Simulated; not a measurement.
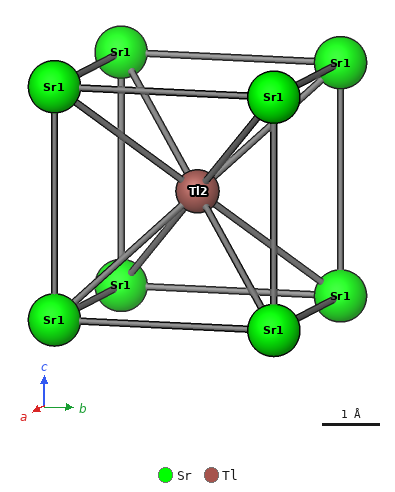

**Figure 1.** The structure (ball-and-stick view of the cell of the calculation, seen slightly off an axis; atoms are numbered from 1 in the order of the input). Near neighbours in the crystal (not all of them lie inside the picture): Sr has 6 Sr at 4.03 to 4.15 Å and 8 Tl at 3.53 Å; Tl has 8 Sr at 3.53 Å.

# SrTl: single-point calculation

The run: single-point calculation of SrTl (2 atoms in the cell). Method and program: DFT r2SCAN, scalar-relativistic, plane waves, PAW, no spin polarisation.

The structure derives from an entry of the Crystallography Open Database. It belongs to a series of runs on one base structure; here: strain +0.000 along x and y, +0.030 along z, atoms carried along. Figures and captions count atoms from 1; the log counts them from 0 in places.

**Input file**
```yaml
crystal:
  lattice:
    - [4.032, 0.0, 0.0]
    - [0.0, 4.032, 0.0]
    - [0.0, 0.0, 4.15296]
  atoms:
    - { symbol: Sr, position: [0.0, 0.0, 0.0] }
    - { symbol: Tl, position: [0.5, 0.5, 0.5] }
basis:
  ecutwfc: 500
kpoints:
  mp_grid: { grid: [12, 12, 12] }
hamiltonian:
  xc: r2scan
scf:
  occupations: { method: gaussian, width: 0.15 }
output:
  forces: true
  stress: true
  eigenvalues: true
```

Run as:
```bash
dft run input.yaml --threads 1 --pin off --max-ram 1228MiB --backend cpu --events-out ev --progress --plain --runs-dir out
```

**The program's output**
```
Engine: dft, aarch64-unknown-linux-gnu
Pseudopotentials: kind: paw
Pseudopotential: Sr, paw, valence charge 10, recommended cutoff 500 eV (meta_gga), Sr.paw
Pseudopotential: Tl, paw, valence charge 13, recommended cutoff 500 eV (meta_gga), Tl.paw
Functional definition: r2SCAN
  parameter k0 = 0.174
  parameter k1 = 0.065
  parameter a1 = 4.9479
  exchange = r2scan_x(k0 = k0, k1 = k1, a1 = a1)
  correlation = r2scan_c
Crystal: 2 atoms, lattice volume = 67.515 Å³
Basis set: ecut = 500 eV, 1759 PW (Γ), exchange–correlation on 120×120×128 points (64 copies of the dense FFT grid, shifted against one another)
Bands: 16, of which v1, the nominal top of the filled ones, is band 12 counted from 1 (11 counted from 0)
Symmetry: 16 space group operations
Space group: P4/mmm (ITA 123), of the structure as read, at distance tolerance 4.1e-5 Å
k-points: 196 of 1728
Non-local potential: Sr, projectors of the file, l = 0: 3, l = 1: 2, l = 2: 2
Non-local potential: Tl, projectors of the file, l = 0: 2, l = 1: 2, l = 2: 2, l = 3: 1
PAW form: soft (Blöchl's): semilocal exchange-correlation on the pseudo side does not see the compensation charge
PAW frozen core: Sr, regenerated for the run's functional (the file was generated under x = pbe(κ = 0.804, μ = 0.2195149727645171), c = pbe(β = 0.06672455060314922))
PAW frozen core: Tl, regenerated for the run's functional (the file was generated under x = pbe(κ = 0.804, μ = 0.2195149727645171), c = pbe(β = 0.06672455060314922))
PAW one-centre angular grid: Sr, 302 points (default); XC on 160 Gauss nodes
PAW one-centre angular grid: Tl, 590 points (default); XC on 160 Gauss nodes
Initial density: superposition of atomic densities (neutral atoms: chi_scale 0, normalization atom), corrected by the library's trained network
Initial wavefunctions: pseudopotential atomic-orbital guess
Functional: x = r2scan, c = r2scan; τ floored in thin density (d = 2e-4 eV/Å³)
SCF iter   1: F=—  HF=-15014.702544 eV  |F-HF|=—  |Δ(HF+E_count)|=         —  Δρ=6.97e-3  dr2=4.64e-2  dr2_τ=1.48e-2  ethr=1.77e-3  ⟨swp⟩=6.8  Hψ=20101  notcnv=0
preconditioner: auto → Kerker (q_TF=auto, 2.280 Å⁻¹)  [metal: Δε(μ)=0.008 eV  Ē_g=14.934 eV  σ=0.150 eV  W_gap=0.03  n_scr=18 (ndim 8)  ℏωp=20.7 eV  f_vac=0.000  D(μ)=1.37/eV (n_scr^D=6)]
SCF iter   2: F=—  HF=-15014.744516 eV  |F-HF|=—  |Δ(HF+E_count)|=   4.20e-2  Δρ=3.16e-3  dr2=1.40e-2  dr2_τ=6.33e-4  ethr=2.02e-4  ⟨swp⟩=2.5  Hψ=7239  notcnv=0  defer=55
SCF iter   3: F=—  HF=-15014.742207 eV  |F-HF|=—  |Δ(HF+E_count)|=   2.31e-3  Δρ=1.22e-3  dr2=3.18e-3  dr2_τ=7.37e-5  ethr=6.08e-5  ⟨swp⟩=2.4  Hψ=4585  notcnv=0  defer=55
SCF iter   4: F=—  HF=-15014.741661 eV  |F-HF|=—  |Δ(HF+E_count)|=   5.46e-4  Δρ=4.00e-4  dr2=1.00e-4  dr2_τ=7.73e-6  ethr=1.38e-5  ⟨swp⟩=2.4  Hψ=5118  notcnv=0  defer=55
SCF iter   5: F=—  HF=-15014.741668 eV  |F-HF|=—  |Δ(HF+E_count)|=   6.47e-6  Δρ=7.83e-5  dr2=3.50e-6  dr2_τ=6.21e-7  ethr=4.36e-7  ⟨swp⟩=2.1  Hψ=4799  notcnv=0  defer=55
SCF iter   6: F=—  HF=-15014.741678 eV  |F-HF|=—  |Δ(HF+E_count)|=   9.76e-6  Δρ=1.90e-5  dr2=3.36e-7  dr2_τ=1.79e-8  ethr=1.52e-8  ⟨swp⟩=2.0  Hψ=5298  notcnv=0  defer=54
SCF iter   7: F=-15014.741678 eV  HF=-15014.741678 eV  |F-HF|=2.87e-8  |Δ(HF+E_count)|=   4.39e-7  Δρ=4.12e-6  dr2=1.26e-8  dr2_τ=4.70e-10  ethr=4.35e-10  ⟨swp⟩=9.1  Hψ=17623  notcnv=0
SCF 1 converged in 7 iterations: F = -15014.741678 eV  dr2 = 1.26e-8
  greatest PAW one-centre occupation: 0.989 electrons in one spin orbital (limit 2), on the Sr atom at site 0 (counted from 0), in its partial waves of l = 0
SCF converged after 7 iterations
Free energy (F): -15014.741678 eV
Harris-Foulkes:  -15014.741678 eV  (|F-HF|=2.87e-8)
Internal energy: -15014.726462 eV  (E = F + TS)
E sigma→0 (E₀):  -15014.734070 eV
Entropy (-TS):   -0.015216 eV (-7.608 meV/atom)
Fermi energy:    8.712301 eV
--- Per-component energies (eV) ---
  E_band       = -121.695349
  E_kinetic    = 579.902655
  E_local      = -1626.542029  (includes V_loc(G=0)·N_el)
  E_nonlocal   = 517.802239
  E_hartree    = 521.085245
  E_xc         = -380.917913
  E_vxc        = -333.412388  (∫ρ·V_xc dr)
  E_paw        = -12908.798474  (= ΣΔE_a)
  E_vpaw       = -323.420460  (= ΣTr[D̂ρ^β])
  E_aug_tail   = 0.000017  (compensation charges beyond the density's cutoff)
  E_vtau       = 21.802403  (kinetic-family band-sum trace: ∫τ·v_τ [+ j·A + Jᵃ·Aᵃ] dr)
  E_ewald      = -1718.151928
  E_core_change = 0.893724  (= ΣΔE_core)
  E_smearing   = -0.015216  (= −TS)
  E_closure    = 0.000000  (closes the sum)
  Σ components = -15014.741678   (vs F -15014.741678, Δ=0.00e0)
--- Forces (eV/Å), atoms counted from 1 ---
  atom   1  Sr    -0.00000000     0.00000000     0.00000000
  atom   2  Tl     0.00000000    -0.00000000    -0.00000000
  max |Σ_I F_I| component: 4.92e-29 eV/Å
--- Stress (GPa, compression-positive) ---
        0.016096       0.000000       0.000000
        0.000000       0.016096       0.000000
        0.000000       0.000000      -0.552730
  P = ⅓ Tr σ = -0.1735 GPa (-1.735 kbar)
--- Band table (eV; the first three rows and the last of 196) ---
  k-point 0: bands = ["-28.5723", "-9.9142", "-9.8991", "-9.8991", "-3.2555", "-3.2388", "-3.1296", "-3.1296", "-3.1196", "0.4886", "10.1905", "10.2511", "11.2806", "11.7647", "11.7647", "13.5996"]
  k-point 1: bands = ["-28.5718", "-9.9261", "-9.8984", "-9.8984", "-3.2546", "-3.2295", "-3.1308", "-3.1308", "-3.1192", "0.5548", "9.6970", "10.2729", "11.3808", "11.6420", "11.6420", "14.1034"]
  k-point 2: bands = ["-28.5704", "-9.9585", "-9.8968", "-9.8968", "-3.2520", "-3.2041", "-3.1341", "-3.1341", "-3.1180", "0.7475", "8.6822", "10.3345", "11.3626", "11.3626", "11.7168", "14.1903"]
  k-point 195: bands = ["-28.5437", "-10.0594", "-10.0594", "-10.0233", "-3.1952", "-3.1883", "-3.1883", "-2.9969", "-2.9823", "3.7925", "7.2025", "7.2025", "7.2104", "13.3161", "13.3543", "13.3543"]
```

**Summary**

```csv
quantity,value
outcome,converged
space group (tolerance 0.01 Å),P4/mmm (123)
electrons treated,23
free energy,−15014.7417 eV
Fermi energy,8.712 eV
gap on the k-point mesh,none (metallic)
pressure,−0.17 GPa
largest force (length of the vector),under 0.001 eV/Å
hardware,"1 thread of an Arm (aarch64) CPU, shared host"
wall time,30 s
peak memory,0.6 GiB
```

**Remarks**

Spin–orbit coupling is left out, which matters for Tl.
